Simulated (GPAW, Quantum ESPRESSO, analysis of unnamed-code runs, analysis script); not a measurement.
# Te_O in Li2O (Fm-3m): levels and formation energies (GPAW)

Aim: transition levels and formation energies of Te_O in Li2O (Fm-3m), from a cell of 81 host atoms with 1 O taken out and 1 Te put in.

Calculated with GPAW 26.7.0; GPAW plane-wave PAW DFT, PBEsol.

## 1. The structure

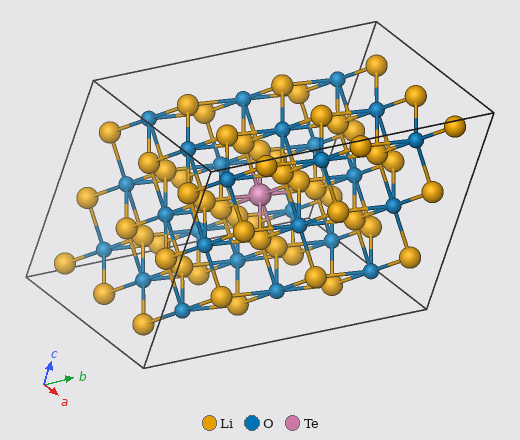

Start, viewed slightly off an axis; lithium orange, oxygen blue, tellurium pink.

The cell holds 81 atoms: 54 Li, 26 O and 1 Te. Its edges and angles: a = 9.719 Å, b = 9.719 Å, c = 9.719 Å, α = 60.0°, β = 60.0°, γ = 60.0°. It derives from Li2O (space group Fm-3m). Nearest the centre at fractional (0.667, 0.333, 0.667): Te72 at 0.00 Å, Li44 at 1.98 Å, Li68 at 1.98 Å, Li62 at 1.98 Å, Li34 at 1.98 Å, Li40 at 1.98 Å, Li58 at 1.98 Å, Li31 at 1.98 Å.

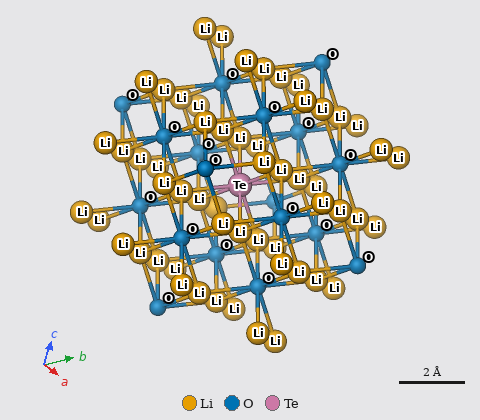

The atoms within 5 Å of the centre.

As a file:

```xyz
81
Lattice="0.0000 6.8726 6.8726 6.8726 0.0000 6.8726 6.8726 6.8726 0.0000" Properties=species:S:1:pos:R:3 pbc="T T T"
Li    3.4363    3.4363    3.4363
Li    1.1454    1.1454    1.1454
O     0.0000    0.0000    0.0000
Li    5.7272    5.7272    3.4363
Li    3.4363    3.4363    1.1454
O     2.2909    2.2909    0.0000
Li    8.0180    8.0180    3.4363
Li    5.7272    5.7272    1.1454
O     4.5817    4.5817    0.0000
Li    5.7272    3.4363    5.7272
Li    3.4363    1.1454    3.4363
O     2.2909    0.0000    2.2909
Li    8.0180    5.7272    5.7272
Li    5.7272    3.4363    3.4363
O     4.5817    2.2909    2.2909
Li   10.3089    8.0180    5.7272
Li    8.0180    5.7272    3.4363
O     6.8726    4.5817    2.2909
Li    8.0180    3.4363    8.0180
Li    5.7272    1.1454    5.7272
O     4.5817    0.0000    4.5817
Li   10.3089    5.7272    8.0180
Li    8.0180    3.4363    5.7272
O     6.8726    2.2909    4.5817
Li   12.5997    8.0180    8.0180
Li   10.3089    5.7272    5.7272
O     9.1634    4.5817    4.5817
Li    3.4363    5.7272    5.7272
Li    1.1454    3.4363    3.4363
O     0.0000    2.2909    2.2909
Li    5.7272    8.0180    5.7272
Li    3.4363    5.7272    3.4363
O     2.2909    4.5817    2.2909
Li    8.0180   10.3089    5.7272
Li    5.7272    8.0180    3.4363
O     4.5817    6.8726    2.2909
Li    5.7272    5.7272    8.0180
Li    3.4363    3.4363    5.7272
O     2.2909    2.2909    4.5817
Li    8.0180    8.0180    8.0180
Li    5.7272    5.7272    5.7272
O     4.5817    4.5817    4.5817
Li   10.3089   10.3089    8.0180
Li    8.0180    8.0180    5.7272
O     6.8726    6.8726    4.5817
Li    8.0180    5.7272   10.3089
Li    5.7272    3.4363    8.0180
O     4.5817    2.2909    6.8726
Li   10.3089    8.0180   10.3089
Li    8.0180    5.7272    8.0180
O     6.8726    4.5817    6.8726
Li   12.5997   10.3089   10.3089
Li   10.3089    8.0180    8.0180
O     9.1634    6.8726    6.8726
Li    3.4363    8.0180    8.0180
Li    1.1454    5.7272    5.7272
O     0.0000    4.5817    4.5817
Li    5.7272   10.3089    8.0180
Li    3.4363    8.0180    5.7272
O     2.2909    6.8726    4.5817
Li    8.0180   12.5997    8.0180
Li    5.7272   10.3089    5.7272
O     4.5817    9.1634    4.5817
Li    5.7272    8.0180   10.3089
Li    3.4363    5.7272    8.0180
O     2.2909    4.5817    6.8726
Li    8.0180   10.3089   10.3089
Li    5.7272    8.0180    8.0180
O     4.5817    6.8726    6.8726
Li   10.3089   12.5997   10.3089
Li    8.0180   10.3089    8.0180
Te    6.8726    9.1634    6.8726
Li    8.0180    8.0180   12.5997
Li    5.7272    5.7272   10.3089
O     4.5817    4.5817    9.1634
Li   10.3089   10.3089   12.5997
Li    8.0180    8.0180   10.3089
O     6.8726    6.8726    9.1634
Li   12.5997   12.5997   12.5997
Li   10.3089   10.3089   10.3089
O     9.1634    9.1634    9.1634
```

Screening for the image-charge correction: ε∞ = 2.94, ε0 = 7.43, from a response run on this crystal (DFPT, PBEsol, ph.x of Quantum ESPRESSO) at that run's own cell.

The cell's shortest repeat is 9.7 Å.

## 2. GPAW: the charge states

Each charge needs its own total energy at its own relaxed structure. GPAW starts from the structures that Quantum ESPRESSO relaxed in the same cell. A uniform background keeps charged cells neutral.

Method: GPAW plane-wave PAW DFT, PBEsol. One state in full; the table below says how the others differ.

run.py reads:

```python
import numpy as np
from ase.io import read, write
from ase.parallel import parprint, world
from gpaw import GPAW, PW
from gpaw import setup_paths
from ase.optimize import BFGS

setup_paths.insert(0, '.')
atoms = read('structure.xyz')
magmoms = np.zeros(len(atoms))
magmoms[[71, 43, 67, 61, 57]] = 1 / 5
atoms.set_initial_magnetic_moments(magmoms)
calc = GPAW(mode=PW(550),
            xc='PBEsol',
            kpts=[[0.25, 0.25, 0.25]],
            charge=-1,
            occupations={'name': 'fermi-dirac', 'width': 0.001, 'fixmagmom': True},
            nbands=117,
            convergence={'density': 1e-05, 'forces': 0.001},
            maxiter=150,
            symmetry='off',
            txt='gpaw.txt')
atoms.calc = calc
opt = BFGS(atoms, trajectory='relax.traj', logfile='-')
done = opt.run(fmax=0.02, steps=80)
parprint('Converged:', done)
energy = atoms.get_potential_energy()
forces = atoms.get_forces()
parprint(f'Energy: {energy:.6f} eV, largest force {np.linalg.norm(forces, axis=1).max():.4f} eV/A')
calc.write('gs.gpw')
write('final.xyz', atoms)
parprint('Moments:', atoms.get_magnetic_moments().round(3))
for s in range(calc.get_number_of_spins()):
    parprint('Levels (eV), spin', s, calc.get_eigenvalues(kpt=0, spin=s)[-16:].round(3))
field = calc.get_electrostatic_potential()
if world.rank == 0:
    np.save('potential.npy', field)
field = calc.get_pseudo_density()
if world.rank == 0:
    np.save('density.npy', field)
field = calc.get_pseudo_density(spin=0) - calc.get_pseudo_density(spin=1)
if world.rank == 0:
    np.save('spin.npy', field)
```

structure.xyz reads:

```xyz
81
Lattice="0.0 6.87258592309572 6.87258592309572 6.87258592309572 0.0 6.87258592309572 6.87258592309572 6.87258592309572 0.0" Properties=species:S:1:pos:R:3 pbc="T T T"
Li       3.43949342       3.42445879       3.43829372
Li       1.13656176       1.15944953       1.13294324
[... 6 atom lines left out ...]
O        4.52075329       4.64526609       0.00034201
[... 21 atom lines left out ...]
Li       5.50868449       7.79850541       5.51228257
[... 2 atom lines left out ...]
Li       8.23303968      10.51384208       5.51184469
[... 4 atom lines left out ...]
O        2.35570274       2.28728226       4.51841465
Li       8.23522025       7.79695632       8.23154247
[... 3 atom lines left out ...]
Li       8.23203594       7.80248199       5.51513148
[... 12 atom lines left out ...]
O        0.00457561       4.64229954       4.51880359
Li       5.51222292      10.52289356       8.23399552
[... 3 atom lines left out ...]
Li       5.52039916      10.52399234       5.51477883
[... 5 atom lines left out ...]
Li       5.51541940       7.80098072       8.24143137
[... 2 atom lines left out ...]
Li       8.24218161      10.52669873       8.23300769
Te       6.87255526       9.16001396       6.87827587
[... 8 atom lines left out ...]
O        9.23463653       9.15524435       9.23030001
```

Launch:

```console
$ gpaw-setup -f PBEsol Li O Te
$ OMP_NUM_THREADS=1 mpirun -n 4 gpaw python run.py > stdout
```

What it wrote:

```text
[shortened: banners, details of potentials and solvers, and blank lines are left out]
Input parameters:
  mode=PW(ecut=550.0),
  charge=-1,
  convergence={'density': 1e-05, 'forces': 0.001},
  kpts=KPoints(kpts=array([[0.25, 0.25, 0.25]])),
  maxiter=150,
  nbands=117,
  occupations=Occupations(name='fermi-dirac', width=0.001, fixmagmom=True),
  symmetry=Symmetry(point_group=False, time_reversal=False),
  xc=XC(name='PBEsol')
Atoms  # Å, Bohr magnetons
|    | symbol |         x |         y |         z |    initial magnetic moments |
|  0 |     Li |  3.439493 |  3.424459 |  3.438294 | ( 0.0000,  0.0000,  0.0000) |
[...]
Unit cell  # Å
| periodic |        x |        y |        z |  lengths |    angles |
|      yes | 0.000000 | 6.872586 | 6.872586 | 9.719304 | 60.000000 |
|      yes | 6.872586 | 0.000000 | 6.872586 | 9.719304 | 60.000000 |
|      yes | 6.872586 | 6.872586 | 0.000000 | 9.719304 | 60.000000 |
Number of symmetries: 1
|   | kind |            matrix            |
| 0 |  E   |  1, 0, 0,  0, 1, 0,  0, 0, 1 |
BZ-sampling:
  Number of BZ points: 1
  Number of IBZ points: 1
K-points  # in reciprocal-cell coordinates
|   |                                coordinates |     weight |
| 0 | (  0.25000000,   0.25000000,   0.25000000) | 1.00000000 |
Plane wave coefficients: 19032
Cutoff: 550.0 eV
Spin-components: 2 (collinear spins)
Bands:           117
Projectors:      405
Spin-degeneracy: 1
Datatype:        complex128
Density:
  Valence electrons: 216.0
  Components: 2
  Grid points: [54 54 54]
  Charge: -1.0  # |e|
Potential:
  Grid points: [54 54 54]
species:
  Li:
    valence: 1
[...]
Energy contributions:
  Kinetic:         540.323920
  Coulomb:        -457.541066
  Zero:              3.326962
  External:          0.000000
  Xc:             -467.158541
  Entropy:          -0.000000
[...]
Free energy:    -381.048727
  Extrapolated:   -381.048727
[...]
Total magnetic moment: (0.000000, 0.000000, 1.000000)
Local magnetic moments
|        x |        y |         z |
| 0.000000 | 0.000000 |  0.006350 |  # Li   0
[...]
Fermi levels: 6.885, 6.494
[...]
| band index |      eig [eV] | occ [0-1] |      eig [eV] | occ [0-1] |
|          0 |       -13.991 |     1.000 |       -13.991 |     1.000 |
[...]
Gap: 0.160 eV
[...]
Forces  # eV/Ang
|        x |        y |        z |
|  0.00253 |  0.01119 |  0.00086 |  # Li   0
[...]
SCF iterations
|iter     | |      energy | eigst |  dens |force |  magmom |
[...]
Converged in 9 steps
[...]
Energy contributions relative to reference atoms: (reference = -248450.986077)
Energy contributions:
  Kinetic:         540.279266
  Coulomb:        -457.521206
  Zero:              3.326487
  External:          0.000000
  Xc:             -467.133944
  Entropy:          -0.000000
[...]
Free energy:    -381.049398
  Extrapolated:   -381.049398
[...]
Total magnetic moment: (0.000000, 0.000000, 1.000000)
Local magnetic moments
|        x |        y |         z |
| 0.000000 | 0.000000 |  0.006317 |  # Li   0
[...]
Fermi levels: 6.885, 6.494
[...]
| band index |      eig [eV] | occ [0-1] |      eig [eV] | occ [0-1] |
|          0 |       -13.996 |     1.000 |       -13.997 |     1.000 |
[...]
Gap: 0.156 eV
[...]
Forces  # eV/Ang
|        x |        y |        z |
|  0.00313 |  0.00326 |  0.00089 |  # Li   0
[key lines of the parts left out:]
dipole moment: (-5.884806, -326.126471, -6.462650)  # |e|*Ang
```

Wall time 4.7 min (4 MPI ranks of Arm Neoverse V1, shared host); peak memory 2.5 GiB; 19 min of CPU time.

The runs, on 4 MPI ranks of Arm Neoverse V1, shared host:

```tsv
charge	moment held (μB)	k-points	occupations	outcome	force calls	largest force component (eV/Å)	time
0	no spin	one point at (¼, ¼, ¼)	0.001 eV wide	converged	3	0.015	2 min
−1	1	one point at (¼, ¼, ¼)	0.001 eV wide	converged	3	0.0078	4.7 min
+1	1	one point at (¼, ¼, ¼)	0.01 eV wide	converged	3	0.0099	4.9 min
```

## 3. Corrections and levels

A charged cell interacts with its periodic copies and the background. The energy of a point charge, screened by the host's static dielectric constant, removes the leading part. The potential at far atoms (Gaussian weight of 0.7 Å), less the host's and less the model's, gives a shift, which enters times the charge.

The host is the defect-free supercell at the same k-points; band edges come from the unit cell, dense mesh. Chemical potentials: Li (bcc), O (O2 molecule) and Te (trigonal tellurium), in the same program.

GPAW, by state, in eV:

```tsv
charge	moment (μB)	energy over the host, electrons at the valence top	point-charge term	shift at far sites	its spread	correction
0	0	9.271	0.000	0.219	0.138	0.000
−1	1	14.923	0.323	0.344	0.164	-0.020
+1	1	7.739	0.323	0.182	0.136	0.506
```

Potentials at atomic sites for charge −1, some of the atoms:

```tsv
atom	distance from the model charge, at the starting site (Å)	potential less the host's (eV)	point-charge model (eV)
Li62	2.349	0.117	0.213
Li40	2.359	0.113	0.210
O39	3.330	0.299	0.007
O18	3.334	0.344	0.007
Li5	3.841	0.139	-0.052
Li56	3.842	0.141	-0.052
Li61	3.843	0.154	-0.052
Li77	3.847	0.142	-0.052
Li43	3.848	0.153	-0.052
O3	4.608	-0.101	-0.110
Li49	4.987	0.385	-0.090
Li17	4.989	0.383	-0.090
Li4	4.990	0.389	-0.090
O36	5.607	0.276	-0.109
Li32	5.940	0.400	-0.113
Li19	5.956	-0.056	-0.134
```

Levels between the charges obtained, the lowest state of each, in eV from the valence top:

```tsv
level	corrected	uncorrected
(+1/0)	1.027	1.533
(0/−1)	5.632	5.652
```

Limit set by the element alone; other compounds of these elements are not counted. Chemical potentials from the elements' reference states: Li 0.00 eV, O -5.58 eV, Te 0.00 eV. Formation energy by charge state (Li-rich; gap 4.87 eV):

```tsv
charge	at valence top (eV)	at conduction bottom (eV)	correction included (eV)
+1	1.03	5.90	0.51
0	2.05	2.05	0.00
−1	7.68	2.81	-0.02
```

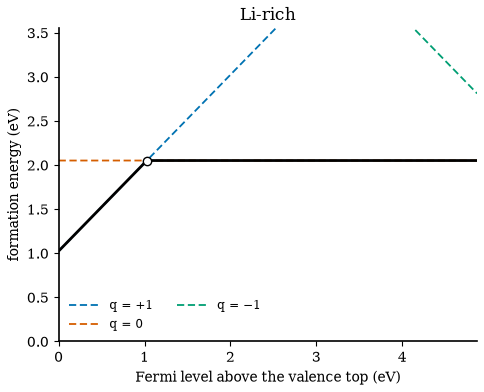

Formation energy against Fermi level; the thick line follows the lowest charge state and circles mark the transition levels.

Limit set by the element alone; other compounds of these elements are not counted. Chemical potentials from the elements' reference states: O 0.00 eV, Li -2.79 eV, Te 0.00 eV. Formation energy by charge state (O-rich; gap 4.87 eV):

```tsv
charge	at valence top (eV)	at conduction bottom (eV)	correction included (eV)
+1	6.60	11.47	0.51
0	7.63	7.63	0.00
−1	13.26	8.39	-0.02
```

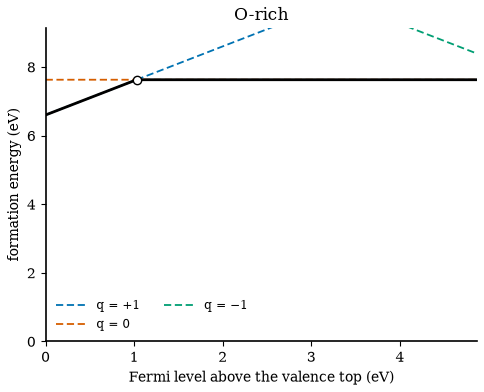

Formation energy against Fermi level; the thick line follows the lowest charge state and circles mark the transition levels.

## 4. Outcome

```
gap of the host                                                                                            : 4.87 eV
level (plus 1/0)                                                                                           : 1.03 eV above the valence top
formation energy at charge plus 1, Fermi level at the valence top, the exchanged atoms from their elements : 6.60 eV
formation energy at charge 0, Fermi level at the valence top, the exchanged atoms from their elements      : 7.63 eV
```

In words: With GPAW, Te_O has (+1/0) at 1.03 eV above the valence top, in a gap of 4.87 eV (charges −1 to +1 were run). The largest correction, 0.506 eV at charge +1, is 0.323 eV from the point charge and 0.182 eV from the shift. Of the steps between neighbouring charges, (0/−1) (5.63 eV) lies outside the gap. Where such a step puts a carrier into a host band, it costs more at these k-points than at the band edge (no band-filling term is applied), and its value means little; where the carrier stays bound, the too small gap or a large relaxation puts the step outside. At charge −1 the highest filled level, taken at these k-points, reaches the height of the host's conduction bottom or passes it, so a bound state there is at best a resonance with the band. The potential shift scatters over the far sites; times the charge that is up to 0.16 eV, a measure of how far the corrections hold. The foreign element is taken from its own standard phase; compounds that it forms with the host's elements would lower its chemical potential, for oxides and fluorides by several eV, and raise these energies as much. The elemental reference is the O2 molecule, taken at 0 K, with no correction of the binding and no zero-point energy. Limits: one k-point off the zone centre stands for the whole zone; PBEsol makes the gap too small and tends to spread out bound carriers; spin–orbit coupling, which can matter with heavy atoms, is left out.

[Logs are printed without paths, hosts, clocks, repeated set-up lines and the standing remarks that a program may print on its own settings, such as how far it seeks lower states.]

[Hosts, paths, dates, database ids (printed as entryN), source tags and the programs' standing remarks are cut or masked in the printed files.]

[Where a table of states has a column of steps, it counts the stored structures, which are thinned; the runs took as many ionic steps or more.]

[For some hosts the program warned that the k-mesh of the response run may be too coarse for force constants and the static dielectric constant; such warnings are not shown here.]

[This study's Quantum ESPRESSO runs used version 7.5.]
